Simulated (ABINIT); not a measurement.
# LiTaO3 (R3c): G0W0 with ABINIT, start to end, part 3 of 3

Aim: the G0W0 gap of LiTaO3 (R3c) on PBE, step by step.

ABINIT 10.8.3; PBE and many-body steps on it, plane waves. Known limits of the many-body steps: not at the basis limit; no spin-orbit coupling; coarse k mesh.

So far. Step 4 (Empty states on the mesh, 2×2×2 mesh, 569 bands): On this mesh the gap is 3.950 eV. Step 5 (Screening, 2×2×2 mesh, 519 bands, screening to 201.4 eV): Local fields lower ε∞ by 8 %. On a Γ-centred mesh this coarse the value itself is usually too large, while a short band sum pulls it down.

**6. Self-energy, 2×2×2 mesh, 519 bands, screening to 201.4 eV**

The self-energy is evaluated for the states that the input lists, and the levels follow from it, in one-shot runs by the linearised quasiparticle equation.

This step: G0W0 on PBE, plane waves, norm-conserving pseudopotentials.

The input, run.abi:

```
acell 3*1.0 Angstrom
rprim 
  2.576999999999 1.487831643701 4.594333333300
  -2.576999999999 1.487831643701 4.594333333300
  -0.000000000000 -2.975663287402 4.594333333300
ntypat 3
znucl 3 73 8
natom 10
typat 1 1 2 2 3 3 3 3 3 3
xred 
  0.280800000000 0.280800000000 0.280800000000
  0.780800000000 0.780800000000 0.780800000000
  0.000900000000 0.000900000000 0.000900000000
  0.500900000000 0.500900000000 0.500900000000
  0.119270000000 0.363700000000 0.726430000000
  0.726430000000 0.119270000000 0.363700000000
  0.363700000000 0.726430000000 0.119270000000
  0.226430000000 0.863700000000 0.619270000000
  0.863700000000 0.619270000000 0.226430000000
  0.619270000000 0.226430000000 0.863700000000
pp_dirpath "pseudos"
pseudos "Li.upf, Ta.upf, O.upf"
ecut 36
ngkpt 2 2 2
nshiftk 1
shiftk 0 0 0
kptopt 1
chksymbreak 0
istwfk *1
occopt 1
irdwfk 1
optdriver 4
nband 519
gwcalctyp 0
ecutsigx 36
symsigma 1
nkptgw 4
kptgw 
  0.0000000000 0.0000000000 0.0000000000
  0.5000000000 0.0000000000 0.0000000000
  0.5000000000 0.5000000000 0.0000000000
  0.5000000000 0.5000000000 0.5000000000
bdgw 
  33 36
  33 36
  33 36
  31 36
ecuteps 7.4
irdscr 1
ppmodel 1
indata_prefix "in"
outdata_prefix "out"
tmpdata_prefix "tmp"
```

On the command line:

```console
$ OMP_NUM_THREADS=1 mpirun -n 8 abinit run.abi > log
```

Numbers of over 12 decimals in the logs are rounded to 6 here.

The program printed:

```text
.Version 10.8.3 of ABINIT. v10.8.2 released Aug 2026.

 Symmetries : space group R3 c (#161); Bravais hR (rhombohedral)
[... echo of the input left out ...]
== DATASET  1 ==================================================================
-   mpi_nproc: 8, omp_nthreads: 1 (-1 if OMP is not activated)

--- !DatasetInfo
iteration_state: {dtset: 1, }
dimensions: {natom: 10, nkpt: 4, mband: 519, nsppol: 1, nspinor: 1, nspden: 1, mpw: 7372, }
cutoff_energies: {ecut:  36.0, pawecutdg:  -1.0, }
electrons: {nelect:   6.80000000E+01, charge:   0.00000000E+00, occopt:   1.00000000E+00, tsmear:   1.00000000E-02, }

 SIGMA: Calculation of the GW corrections

 Based on a program developped by R.W. Godby, V. Olevano, G. Onida, and L. Reining.
 Incorporated in ABINIT by V. Olevano, G.-M. Rignanese, and M. Torrent.
.Using double precision arithmetic ; gwpc =  8

[... cell and pseudopotentials left out ...]
--------------------------------------------------------------------------------

 ==== K-mesh for the wavefunctions ====
 Number of points in the irreducible wedge :     4
[... list of points left out ...]
 Together with  6 symmetry operations and time-reversal symmetry
 yields     8 points in the full Brillouin Zone.

 ==== Q-mesh for screening function ====
 Number of points in the irreducible wedge :     4
[... list of points left out ...]
 Together with  6 symmetry operations and time-reversal symmetry
 yields     8 points in the full Brillouin Zone.

 vcoul_init : cutoff-mode = AUXILIARY_FUNCTION
 q-points for optical limit:   1
     1)      0.000010    0.000020    0.000030
 setmesh: FFT mesh size selected  =    60x   60x   60
          total number of points  =       216000

 Number of electrons calculated from density =   68.0000; Expected =   68.0000
 average of density, n =  0.095339
 r_s =    1.3579
 omega_plasma =   29.7845 [eV]

 === KS Band Gaps ===
  >>>> For spin  1
   Minimum direct gap =   3.9498 [eV], located at k-point      :   0.0000  0.0000  0.0000
   Fundamental gap    =   3.9498 [eV], Top of valence bands at :   0.0000  0.0000  0.0000
                                       Bottom of conduction at :   0.0000  0.0000  0.0000
 SIGMA fundamental parameters:
 PLASMON POLE MODEL  1
 number of plane-waves for SigmaX                 7325
 number of plane-waves for SigmaC and W            683
 number of plane-waves for wavefunctions          7325
 number of bands                                   519
 number of independent spin polarizations            1
 number of spinorial components                      1
 number of k-points in IBZ                           4
 number of q-points in IBZ                           4
 number of symmetry operations                       6
 number of k-points in BZ                            8
 number of q-points in BZ                            8
 number of frequencies for dSigma/dE                 9
 frequency step for dSigma/dE [eV]                0.25
 number of omega for Sigma on real axis              0
 max omega for Sigma on real axis  [eV]           0.00
 zcut for avoiding poles [eV]                     0.10

 EPSILON^-1 parameters (SCR file):
 dimension of the eps^-1 matrix on file            683
 dimension of the eps^-1 matrix used               683
 number of plane-waves for wavefunctions          7325
 number of bands                                   519
 number of q-points in IBZ                           4
 number of frequencies                               2
 number of real frequencies                          1
 number of imag frequencies                          1

 matrix elements of self-energy operator (all in [eV])

 Perturbative Calculation

--- !SelfEnergy_ee
iteration_state: {dtset: 1, }
kpoint     : [   0.000,    0.000,    0.000, ]
spin       : 1
KS_gap     :    3.950
QP_gap     :    5.471
Delta_QP_KS:    1.521
data: !SigmaeeData |
     Band     E0 <VxcDFT>   SigX SigC(E0)      Z dSigC/dE  Sig(E)    E-E0       E
       33   4.290 -19.940 -24.508   4.202   0.782  -0.279 -20.226  -0.286   4.003
       34   4.290 -19.940 -24.508   4.202   0.782  -0.279 -20.226  -0.286   4.003
       35   8.239 -15.743  -9.741  -4.517   0.831  -0.203 -14.509   1.234   9.474
       36   8.239 -15.743  -9.741  -4.517   0.831  -0.203 -14.509   1.234   9.474

--- !SelfEnergy_ee
iteration_state: {dtset: 1, }
kpoint     : [   0.500,    0.000,    0.000, ]
spin       : 1
KS_gap     :    4.948
QP_gap     :    6.568
Delta_QP_KS:    1.620
data: !SigmaeeData |
     Band     E0 <VxcDFT>   SigX SigC(E0)      Z dSigC/dE  Sig(E)    E-E0       E
       33   4.071 -19.580 -24.213   4.215   0.782  -0.279 -19.907  -0.327   3.744
       34   4.071 -19.580 -24.213   4.215   0.782  -0.279 -19.907  -0.327   3.744
       35   9.019 -16.349 -10.329  -4.451   0.824  -0.213 -15.055   1.293  10.312
       36   9.019 -16.349 -10.329  -4.451   0.824  -0.213 -15.055   1.293  10.312

--- !SelfEnergy_ee
iteration_state: {dtset: 1, }
kpoint     : [   0.500,    0.500,    0.000, ]
spin       : 1
KS_gap     :    4.242
QP_gap     :    5.809
Delta_QP_KS:    1.567
data: !SigmaeeData |
     Band     E0 <VxcDFT>   SigX SigC(E0)      Z dSigC/dE  Sig(E)    E-E0       E
       33   3.866 -19.953 -24.512   4.135   0.786  -0.273 -20.286  -0.333   3.533
       34   4.058 -19.468 -24.121   4.231   0.781  -0.280 -19.798  -0.330   3.728
[...]
--- !SelfEnergy_ee
iteration_state: {dtset: 1, }
kpoint     : [   0.500,    0.500,    0.500, ]
spin       : 1
KS_gap     :    5.580
QP_gap     :    7.229
Delta_QP_KS:    1.649
data: !SigmaeeData |
     Band     E0 <VxcDFT>   SigX SigC(E0)      Z dSigC/dE  Sig(E)    E-E0       E
[...]
32   4.015 -19.540 -24.177   4.207   0.782  -0.278 -19.876  -0.336   3.679
       33   4.015 -19.540 -24.177   4.207   0.782  -0.278 -19.876  -0.336   3.679
       34   4.015 -19.540 -24.177   4.207   0.782  -0.278 -19.876  -0.336   3.679
       35   9.595 -16.352 -10.148  -4.612   0.825  -0.213 -15.040   1.313  10.908
       36   9.595 -16.352 -10.148  -4.612   0.825  -0.213 -15.040   1.313  10.908

 New Fermi energy :        2.311947E-01 Ha ,    6.291129E+00 eV

 === QP Band Gaps ===
  >>>> For spin  1
   Minimum direct gap =   5.4706 [eV], located at k-point      :   0.0000  0.0000  0.0000
   Fundamental gap    =   5.4706 [eV], Top of valence bands at :   0.0000  0.0000  0.0000
                                       Bottom of conduction at :   0.0000  0.0000  0.0000

== END DATASET(S) ==============================================================
================================================================================

 -outvars: echo values of variables after computation  --------
           etotal      0.0000000000E+00
            nband         519
             nkpt           4
          spgroup         161
 [... the other variables as echoed above ...]

 Calculation completed.
```

The job ended after 1.8 min (8 MPI ranks of Arm Neoverse V2, shared host; peak memory 5.7 GiB; 14 min of CPU time).

Numbers from this step:

- G0W0 gap on the mesh: 5.471 eV
- starting gap on the mesh: 3.950 eV
- k of the valence top: 0, 0, 0
- k of the conduction bottom: 0, 0, 0
- Z at the valence top: 0.782
- Z at the conduction bottom: 0.831
- least direct G0W0 gap on the computed points: 5.471 eV

The gap on the mesh goes from 3.95 eV to 5.47 eV, a correction of +1.52 eV. The start differs from the 3.93 eV found before because the two sample other k points.

Limits: finite bands, cutoff and mesh; no spin-orbit coupling; coarse k mesh. v1 is the top filled band, c1 the lowest empty one. Levels before and after the correction, in eV, zero at the valence-band top of each column:

```
           conduction bottom  valence top
Kohn-Sham               3.95         0.00
     G0W0               5.47         0.00
```

```
             level  energy (eV)
Kohn-Sham  Γ v2-v1        0.000
Kohn-Sham  Γ c1-c2        3.950
     G0W0  Γ v2-v1        0.000
     G0W0  Γ c1-c2        5.471
```

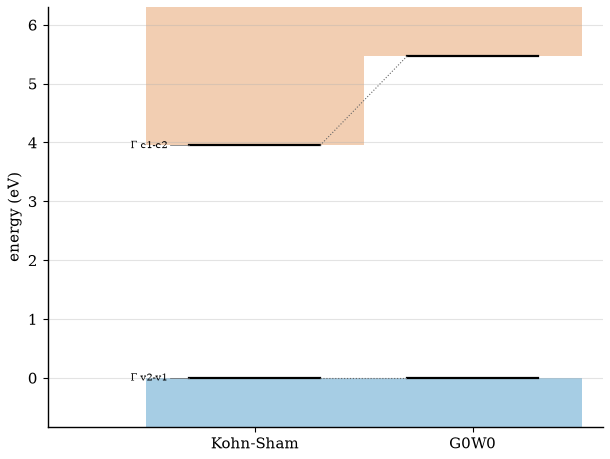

Levels before and after the correction. Shaded: valence and conduction bands.

**7. Where the time went**

Times are wall times on the hardware named with each run, good to a factor of about two.

```
                          step     time  share  memory (GiB)
                  ground state     84 s   14 %           1.1
bands along the symmetry lines     30 s    5 %          0.81
      empty states on the mesh  3.6 min   35 %          0.68
                     screening  2.8 min   28 %           7.1
                   self-energy  1.8 min   18 %           5.7
```

**8. Outcome**

| Quantity | Value |
| --- | --- |
| PBE gap | 3.93 eV, indirect (only 20 meV under the direct gap) |
| G0W0 gap on the mesh | 5.47 eV |
| G0W0 gap over the zone (rigid shift) | 5.45 eV |
| GW settings | 2×2×2 mesh, 519 bands, screening to 201.4 eV, Godby-Needs plasmon pole |
| known limits | not at the basis limit; no spin-orbit coupling; coarse k mesh |

**Reading.** G0W0 moves the gap on the mesh from 3.95 eV to 5.47 eV (+1.52 eV), with Z of 0.78 and 0.83 at the edges. The mesh misses the band edges by 0.02 eV in all; a rigid shift gives 5.45 eV for the zone. Local fields lower the RPA ε∞ on this mesh from 5.49 to 5.03; a Γ-centred mesh this coarse tends to raise both, most where the direct gap is narrow, while a short band sum lowers them. Bands and cutoff are finite, so the gap is not at the basis limit. The miss can reach some tenths of an eV and take either sign; the mesh is an error of its own. The 2×2×2 mesh is coarse for this cell, which bears on the long-range parts of exchange and screening. The many-body steps are scalar-relativistic: spin-orbit coupling is not in them.

[Paths, hosts, dates, memory and timing lines, banners, echoed tables and standing remarks are left out of the program output.]

[Logs are printed without paths, hosts, clocks, repeated set-up lines and the standing remarks that a program may print on its own settings, such as how far it seeks lower states.]

[Runs of the session that timed out or met a known fault of the program may be left out.]

[Hosts, paths, dates, database ids (printed as entryN), source tags and the programs' standing remarks are cut or masked in the printed files.]

[G0W0 gaps are taken among the corrected bands and points alone; a level outside them can change the order at an edge.]

[Where the unnamed code stands beside ABINIT at settings called matched, ABINIT's density can come from a denser mesh and the files from another edition; pairs whose starting gaps differed by over 0.03 eV were left out, so agreement reads better than it is.]
